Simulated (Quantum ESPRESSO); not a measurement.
# MnBr2 with spin–orbit coupling along several axes

Aim: the energy of MnBr2 with its moments along several crystal axes.

Program: Quantum ESPRESSO 7.5. Level of theory: PBE; plane waves with PseudoDojo 0.4.1 SR PBE standard potentials, then spin–orbit coupling on the fully relativistic files of the same set. Results are calculated unless marked as measured.

The database entry behind the starting cell has ideal inner coordinates that were not refined, so it need not match the best structure at ambient conditions.

## (1) Set-up

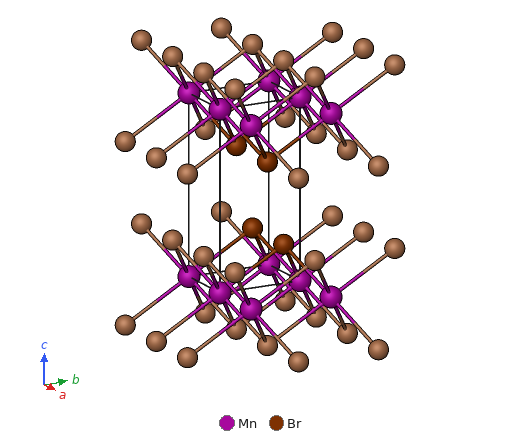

Start, viewed slightly off an axis; manganese purple, bromine brown. 2×1×1 cells are drawn. Some periodic images of atoms are drawn too.

As a file:

```cif
data_structure
_symmetry_space_group_name_H-M 'P 1'
_symmetry_Int_Tables_number 1
_cell_length_a 3.8200
_cell_length_b 3.8200
_cell_length_c 6.1900
_cell_angle_alpha 90.000
_cell_angle_beta 90.000
_cell_angle_gamma 120.000
_cell_volume 78.23
loop_
_atom_site_label
_atom_site_type_symbol
_atom_site_fract_x
_atom_site_fract_y
_atom_site_fract_z
_atom_site_occupancy
Mn1 Mn 0.00000 0.00000 0.00000 1
Br2 Br 0.33333 0.66667 0.25000 1
Br3 Br 0.66667 0.33333 0.75000 1
```

The cell comes from the Crystallography Open Database.

The settings of this session are cheaper than careful work needs (see the inputs), so it shows what such settings give, not the properties of the crystal.

## (2) Collinear run on scalar-relativistic files

Contents of pw.in:

```
&CONTROL
  calculation = 'scf'
  prefix = 'pwscf'
  outdir = './tmp'
  pseudo_dir = './pseudo'
  disk_io = 'low'
/
&SYSTEM
  ibrav = 0
  celldm(1) = 8
  nat = 3
  ntyp = 2
  ecutwfc = 72
  nbnd = 24
  occupations = 'smearing'
  smearing = 'fd'
  degauss = 0.00734986
  nspin = 2
  starting_magnetization(1) = 0.3
  starting_magnetization(2) = 0
/
&ELECTRONS
  conv_thr = 6d-11
  electron_maxstep = 150
  mixing_beta = 0.3
/
ATOMIC_SPECIES
Mn     54.9380 Mn.upf
Br     79.9040 Br.upf
CELL_PARAMETERS alat
   0.9023442245088    0.0000000000000    0.0000000000000
  -0.4511721122544    0.7814530213931    0.0000000000000
   0.0000000000000    0.0000000000000    1.4621755889292
ATOMIC_POSITIONS crystal
Mn      0.0000000000    0.0000000000    0.0000000000
Br      0.3333333333    0.6666666667    0.2500000000
Br      0.6666666667    0.3333333333    0.7500000000
K_POINTS automatic
6 6 6 0 0 0
```

On the command line:

```bash
$ OMP_NUM_THREADS=1 mpirun -n 4 pw.x -nk 4 -in pw.in > pw.out
```

Numbers of over 12 decimals in the logs are rounded to 6 here.

The log of the run:

```text
Program PWSCF v.7.5 starts

     Message from routine setup:
     using ibrav=0 with symmetry is DISCOURAGED, use correct ibrav instead

     K-points division:     npool     =       4
     Subspace diagonalization in iterative solution of the eigenvalue problem:

     G-vector sticks info
     --------------------
     sticks:   dense  smooth     PW     G-vecs:    dense   smooth      PW
     Sum        1039    1039    301                43641    43641    6765

     Using Slab Decomposition

     bravais-lattice index     =            0
     lattice parameter (alat)  =       8.0000  a.u.
     unit-cell volume          =     527.8914 (a.u.)^3
     number of atoms/cell      =            3
     number of atomic types    =            2
     number of electrons       =        29.00
     number of Kohn-Sham states=           24
     kinetic-energy cutoff     =      72.0000  Ry
     charge density cutoff     =     288.0000  Ry
     scf convergence threshold =      6.0E-11
     mixing beta               =       0.3000
     number of iterations used =            8  plain     mixing
     Exchange-correlation= PBE
                           (   1   4   3   4   0   0   0)

     celldm(1)=   8.000000  celldm(2)=   0.000000  celldm(3)=   0.000000
     celldm(4)=   0.000000  celldm(5)=   0.000000  celldm(6)=   0.000000

     crystal axes: (cart. coord. in units of alat)
               a(1) = (   0.902344   0.000000   0.000000 )
               a(2) = (  -0.451172   0.781453   0.000000 )
               a(3) = (   0.000000   0.000000   1.462176 )

     reciprocal axes: (cart. coord. in units 2 pi/alat)
               b(1) = (  1.108225  0.639834 -0.000000 )
               b(2) = (  0.000000  1.279667  0.000000 )
               b(3) = (  0.000000 -0.000000  0.683912 )

     PseudoPot. # 1 for Mn read from file:
     Mn.upf
     Pseudo is Norm-conserving + core correction, Zval = 15.0
     Generated using ONCVPSP code by D. R. Hamann
     Using radial grid of 1464 points,  6 beta functions with:
                l(1) =   0
                l(2) =   0
                l(3) =   1
                l(4) =   1
                l(5) =   2
                l(6) =   2

     PseudoPot. # 2 for Br read from file:
     Br.upf
     Pseudo is Norm-conserving + core correction, Zval =  7.0
     Generated using ONCVPSP code by D. R. Hamann
     Using radial grid of 1098 points,  6 beta functions with:
                l(1) =   0
                l(2) =   0
                l(3) =   1
                l(4) =   1
                l(5) =   2
                l(6) =   2

     atomic species   valence    mass     pseudopotential
     Mn               15.00    54.93800     Mn( 1.00)
     Br                7.00    79.90400     Br( 1.00)

     Starting magnetic structure
     atomic species   magnetization
     Mn              0.300
     Br              0.000

     12 Sym. Ops., with inversion, found

   Cartesian axes

     site n.     atom                  positions (alat units)
         1        Mn     tau(   1) = (   0.0000000   0.0000000   0.0000000  )
         2        Br     tau(   2) = (  -0.0000000   0.5209687   0.3655439  )
         3        Br     tau(   3) = (   0.4511721   0.2604843   1.0966317  )

     number of k points=    34  Fermi-Dirac smearing, width (Ry)=  0.0073
                       cart. coord. in units 2pi/alat
        k(    1) = (   0.0000000   0.0000000   0.0000000), wk =   0.0046296
        k(    2) = (   0.0000000   0.0000000   0.1139854), wk =   0.0092593
        k(    3) = (   0.0000000   0.0000000   0.2279708), wk =   0.0092593
        k(    4) = (   0.0000000   0.0000000  -0.3419562), wk =   0.0046296
        k(    5) = (   0.0000000   0.2132779   0.0000000), wk =   0.0277778
        [... 29 further k-points ...]

     Dense  grid:    43641 G-vectors     FFT dimensions: (  40,  40,  64)

     Generating pointlists ...
     new r_m :   0.2625 (alat units)  2.1002 (a.u.) for type    1
     new r_m :   0.2625 (alat units)  2.1002 (a.u.) for type    2

     Initial potential from superposition of free atoms

     starting charge      28.9994, renormalised to      29.0000
     Starting wfcs are   18 randomized atomic wfcs +    6 random wfcs

     Self-consistent Calculation

     iteration #  1     ecut=    72.00 Ry     beta= 0.30
     Davidson diagonalization with overlap
     ethr =  1.00E-02,  avg # of iterations =  6.6

     Threshold (ethr) on eigenvalues was too large:
     Diagonalizing with lowered threshold

     Davidson diagonalization with overlap
     ethr =  2.55E-04,  avg # of iterations =  2.7

     total energy              =    -280.91585156 Ry
     estimated scf accuracy    <       0.07419855 Ry

     total magnetization       =     5.00 Bohr mag/cell
     absolute magnetization    =     5.00 Bohr mag/cell

     iteration #  2     ecut=    72.00 Ry     beta= 0.30
     Davidson diagonalization with overlap
     ethr =  2.56E-04,  avg # of iterations =  1.6

     total energy              =    -280.92819181 Ry
     estimated scf accuracy    <       0.02782637 Ry

     total magnetization       =     5.00 Bohr mag/cell
     absolute magnetization    =     5.00 Bohr mag/cell

     iteration #  3     ecut=    72.00 Ry     beta= 0.30
     Davidson diagonalization with overlap
     ethr =  9.60E-05,  avg # of iterations =  1.5

     total energy              =    -280.93483043 Ry
     estimated scf accuracy    <       0.00888425 Ry

     total magnetization       =     5.00 Bohr mag/cell
     absolute magnetization    =     5.00 Bohr mag/cell

     [... further iterations left out ...]

     iteration #  9     ecut=    72.00 Ry     beta= 0.30
     Davidson diagonalization with overlap
     ethr =  7.37E-11,  avg # of iterations =  3.1

     total energy              =    -280.93612062 Ry
     estimated scf accuracy    <          6.5E-09 Ry

     total magnetization       =     5.00 Bohr mag/cell
     absolute magnetization    =     5.00 Bohr mag/cell

     iteration # 10     ecut=    72.00 Ry     beta= 0.30
     Davidson diagonalization with overlap
     ethr =  2.25E-11,  avg # of iterations =  2.2

     total energy              =    -280.93612063 Ry
     estimated scf accuracy    <          1.3E-09 Ry

     total magnetization       =     5.00 Bohr mag/cell
     absolute magnetization    =     5.00 Bohr mag/cell

     iteration # 11     ecut=    72.00 Ry     beta= 0.30
     Davidson diagonalization with overlap
     ethr =  4.47E-12,  avg # of iterations =  2.0

     total energy              =    -280.93612063 Ry
     estimated scf accuracy    <          1.4E-10 Ry

     total magnetization       =     5.00 Bohr mag/cell
     absolute magnetization    =     5.00 Bohr mag/cell

     iteration # 12     ecut=    72.00 Ry     beta= 0.30
     Davidson diagonalization with overlap
     ethr =  4.93E-13,  avg # of iterations =  2.0

     Magnetic moment per site  (integrated on atomic sphere of radius R)
     atom   1 (R=0.263)  charge= 13.2857  magn=  4.4360
     atom   2 (R=0.263)  charge=  5.2485  magn=  0.1108
     atom   3 (R=0.263)  charge=  5.2485  magn=  0.1108

     End of self-consistent calculation

     [... lines left out ...]
     the Fermi energy is     6.0101 ev

!    total energy              =    -280.93612063 Ry
     estimated scf accuracy    <          1.9E-11 Ry
     smearing contrib. (-TS)   =      -0.00000945 Ry
     internal energy E=F+TS    =    -280.93611118 Ry

     The total energy is F=E-TS. E is the sum of the following terms:
     one-electron contribution =    -191.19474247 Ry
     hartree contribution      =     104.70065420 Ry
     xc contribution           =     -57.51342670 Ry
     ewald contribution        =    -136.92859621 Ry

     total magnetization       =     5.00 Bohr mag/cell
     absolute magnetization    =     5.00 Bohr mag/cell

     convergence has been achieved in  12 iterations

=------------------------------------------------------------------------------=
   JOB DONE.
=------------------------------------------------------------------------------=
```

Run time: 32 s. Hardware: 4 MPI ranks of Arm Neoverse V2, shared host; peak memory 0.48 GiB.

Spin moment in the atom's sphere by atom:

```csv
atom,spin moment in the atom's sphere (μB)
Mn1,4.44
Br2,0.11
Br3,0.11
```

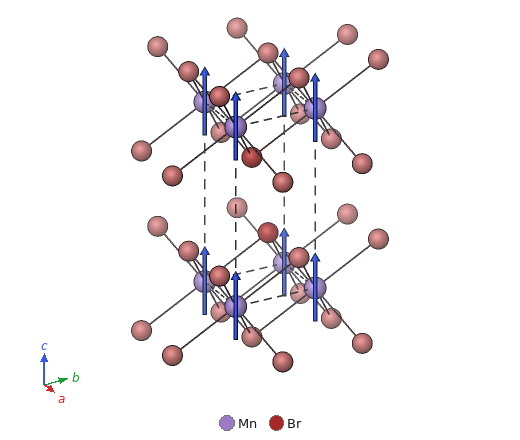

Spin moment in the atom's sphere as arrows, the longest 4.44 μB. Up and down stand for the sign. Arrows give size and sign along the axis of quantisation, drawn up and down the page. Some periodic images of atoms are drawn too.

Numbers from this step:

```yaml
smearing_term_ts: 1.29e-4 eV
magnetization: 5 μB
absolute_magnetization: 5 μB
final_state: ferromagnetic
```

## (3) One pass along [001] on 8×8×8

Each pass runs in a folder of its own that holds a copy of a collinear save from that input. The collinear spin density is turned to the axis, and its potential is diagonalised once with spin–orbit coupling on fully relativistic PseudoDojo files; the sums over occupied states, with the smearing term, are then compared.

Contents of pass.in:

```
&CONTROL
  calculation = 'nscf'
  prefix = 'pwscf'
  outdir = './tmp'
  pseudo_dir = './pseudo_fr'
  disk_io = 'nowf'
/
&SYSTEM
  ibrav = 0
  celldm(1) = 8
  nat = 3
  ntyp = 2
  ecutwfc = 72
  nbnd = 44
  occupations = 'smearing'
  smearing = 'fd'
  degauss = 0.00734986
  noncolin = .true.
  lspinorb = .true.
  lforcet = .true.
  starting_magnetization(1) = 0.3
  angle1(1) = 0
  angle2(1) = 0
  starting_magnetization(2) = 0
  angle1(2) = 0
  angle2(2) = 0
/
&ELECTRONS
  conv_thr = 6d-11
  electron_maxstep = 150
  mixing_beta = 0.3
  startingpot = 'file'
  startingwfc = 'random'
  diago_thr_init = 1d-09
  diago_full_acc = .true.
/
ATOMIC_SPECIES
Mn     54.9380 Mn.upf
Br     79.9040 Br.upf
CELL_PARAMETERS alat
   0.9023442245088    0.0000000000000    0.0000000000000
  -0.4511721122544    0.7814530213931    0.0000000000000
   0.0000000000000    0.0000000000000    1.4621755889292
ATOMIC_POSITIONS crystal
Mn      0.0000000000    0.0000000000    0.0000000000
Br      0.3333333333    0.6666666667    0.2500000000
Br      0.6666666667    0.3333333333    0.7500000000
K_POINTS automatic
8 8 8 0 0 0
```

On the command line:

```bash
$ OMP_NUM_THREADS=1 mpirun -n 4 pw.x -nk 4 -in pass.in > pass.out
```

The log of the run:

```text
[banner, memory and clock lines left out]
Program PWSCF v.7.5 starts

     Fixed quantization axis for GGA:     0.000000    0.000000    1.000000
     Message from routine setup:
     using ibrav=0 with symmetry is DISCOURAGED, use correct ibrav instead

     bravais-lattice index     =            0
     lattice parameter (alat)  =       8.0000  a.u.
     unit-cell volume          =     527.8914 (a.u.)^3
     number of atoms/cell      =            3
     number of atomic types    =            2
     number of electrons       =        29.00
     number of Kohn-Sham states=           44
     kinetic-energy cutoff     =      72.0000  Ry
     charge density cutoff     =     288.0000  Ry
     Exchange-correlation= PBE
                           (   1   4   3   4   0   0   0)
     Noncollinear calculation with spin-orbit

     [... lines left out ...]
     PseudoPot. # 1 for Mn read from file:
     Mn.upf
     Pseudo is Norm-conserving + core correction, Zval = 15.0

     PseudoPot. # 2 for Br read from file:
     Br.upf
     Pseudo is Norm-conserving + core correction, Zval =  7.0

     atomic species   valence    mass     pseudopotential
     Mn               15.00    54.93800     Mn( 1.00)
     Br                7.00    79.90400     Br( 1.00)

     12 Sym. Ops., with inversion, found

   Cartesian axes

     site n.     atom                  positions (alat units)
         1        Mn     tau(   1) = (   0.0000000   0.0000000   0.0000000  )
         2        Br     tau(   2) = (  -0.0000000   0.5209687   0.3655439  )
         3        Br     tau(   3) = (   0.4511721   0.2604843   1.0966317  )

     number of k points=    65  Fermi-Dirac smearing, width (Ry)=  0.0073

     Dense  grid:    43641 G-vectors     FFT dimensions: (  40,  40,  64)

     Generating pointlists ...
     new r_m :   0.2625 (alat units)  2.1002 (a.u.) for type    1
     new r_m :   0.2625 (alat units)  2.1002 (a.u.) for type    2
     Message from routine read_rhog:
     some spin components not found

 -----------
Spin angles Theta, Phi (degree) =   0.0000  0.0000
 -----------

     The potential is recalculated from file :
     [... lines left out ...]
     Starting wfcs are random

     Band Structure Calculation
     Davidson diagonalization with overlap

     ethr =  1.00E-09,  avg # of iterations = 48.5

     End of band structure calculation

------
 eband, Ef (eV) =   -394.035259        6.031788
------
     [... lines left out ...]
     the Fermi energy is     6.0318 ev
     (compare with:     6.0101 eV, computed in scf)
```

Elapsed: 2 min, on 4 MPI ranks; peak memory 0.45 GiB; 7.9 min of CPU time.

## (4) One pass along [100] on 8×8×8

pass.in: that of step 3 with these lines changed.

```diff
@@ -21,6 +21,6 @@
   starting_magnetization(1) = 0.3
-  angle1(1) = 0
+  angle1(1) = 90
   angle2(1) = 0
   starting_magnetization(2) = 0
-  angle1(2) = 0
+  angle1(2) = 90
   angle2(2) = 0
```

The log of the run:

```text
     [... lines left out ...]
Program PWSCF v.7.5 starts
     [... lines left out ...]
     number of atoms/cell      =            3
     [... lines left out ...]
     number of electrons       =        29.00
     number of Kohn-Sham states=           44
     kinetic-energy cutoff     =      72.0000  Ry
     charge density cutoff     =     288.0000  Ry
     [... lines left out ...]
     Noncollinear calculation with spin-orbit
     [... lines left out ...]
      4 Sym. Ops., with inversion, found
     [... lines left out ...]
     number of k points=   150  Fermi-Dirac smearing, width (Ry)=  0.0073
     [... lines left out ...]
Spin angles Theta, Phi (degree) =  90.0000  0.0000
     [... lines left out ...]
     the Fermi energy is     6.0285 ev
     (compare with:     6.0101 eV, computed in scf)
```

The job ended after 4.4 min (4 MPI ranks; peak memory 0.45 GiB; 18 min of CPU time).

## (5) One pass along [210] on 8×8×8

pass.in: that of step 4 with these lines changed.

```diff
@@ -22,6 +22,6 @@
   angle1(1) = 90
-  angle2(1) = 0
+  angle2(1) = 30
   starting_magnetization(2) = 0
   angle1(2) = 90
-  angle2(2) = 0
+  angle2(2) = 30
 /
```

The log of the run:

```text
     [... lines left out ...]
Program PWSCF v.7.5 starts
     [... lines left out ...]
     number of atoms/cell      =            3
     [... lines left out ...]
     number of electrons       =        29.00
     number of Kohn-Sham states=           44
     kinetic-energy cutoff     =      72.0000  Ry
     charge density cutoff     =     288.0000  Ry
     [... lines left out ...]
     Noncollinear calculation with spin-orbit
     [... lines left out ...]
      4 Sym. Ops., with inversion, found
     [... lines left out ...]
     number of k points=   150  Fermi-Dirac smearing, width (Ry)=  0.0073
     [... lines left out ...]
Spin angles Theta, Phi (degree) =  90.0000 30.0000
     [... lines left out ...]
     the Fermi energy is     6.0285 ev
     (compare with:     6.0101 eV, computed in scf)
```

Elapsed: 4.4 min, on 4 MPI ranks; peak memory 0.45 GiB; 18 min of CPU time.

## (6) The smearing term

The sum of energies times occupations is what pw.x prints as eband (for fewer than 100 k points). With Fermi–Dirac smearing the quantity to compare holds −TS as well, computed here from the energies and weights in the run's XML file (meV a cell, from the first axis, mesh 8×8×8):

| axis | plain sum | −TS | free energy |
| --- | --- | --- | --- |
| [001] | 0.0000 | 0.0000 | 0.0000 |
| [100] | 0.0271 | 0.0022 | 0.0294 |
| [210] | 0.0271 | 0.0022 | 0.0294 |

## (7) The axes together

A pass yields neither state nor moment: for the force theorem these columns are the collinear run's. Anisotropy, by row:

| way | mesh | axis | state | energy less the first axis' (meV a primitive cell) | largest spin moment (μB) | CPU time (s) |
| --- | --- | --- | --- | --- | --- | --- |
| force theorem | 8x8x8 | [001] | ferromagnetic | 0 | 4.436 | 472.5 |
| force theorem | 8x8x8 | [100] | ferromagnetic | 0.02937 | 4.436 | 1055 |
| force theorem | 8x8x8 | [210] | ferromagnetic | 0.02937 | 4.436 | 1064 |

## (8) Summary of results

```json
{
 "state": "ferromagnetic",
 "largest spin moment": "4.44 μB",
 "easy axis of those tried": "not resolved",
 "energy along [100] less [001] (force theorem)": "0.0294 meV a primitive cell, 0.060 MJ/m³"
}
```

What this shows: On 8×8×8, leaving out the smearing term would shift a difference by 0.0022 meV, against 0.029 meV for the largest. Differences this small usually change with the mesh, so the easy axis is taken as not resolved. One mesh cannot show that the size is converged. Shape anisotropy is not included. The moments were started parallel in the primitive cell; if the crystal orders otherwise, its anisotropy is another. Energies are free energies at an electronic temperature of 1160 K, which lowers moments and differences where the moments are itinerant. No Hubbard term acts here. In such compounds local and semilocal functionals without one often delocalise the d electrons, and can shrink or lose moments and miss the size, sign and order of the couplings. The cutoff lies under the 96 Ry that these files are usually run at.

[Logs and program files are shortened in this print: banners, set-up blocks, solver, clock and traceback lines can be left out without a mark of their own.]

[Logs are printed without paths, hosts, clocks, repeated set-up lines and the standing remarks that a program may print on its own settings, such as how far it seeks lower states.]

[Hosts, paths, dates, database ids (printed as entryN), source tags and the programs' standing remarks are cut or masked in the printed files.]

[Where a cell is said to come from a database of computed structures, the database is the Materials Project.]
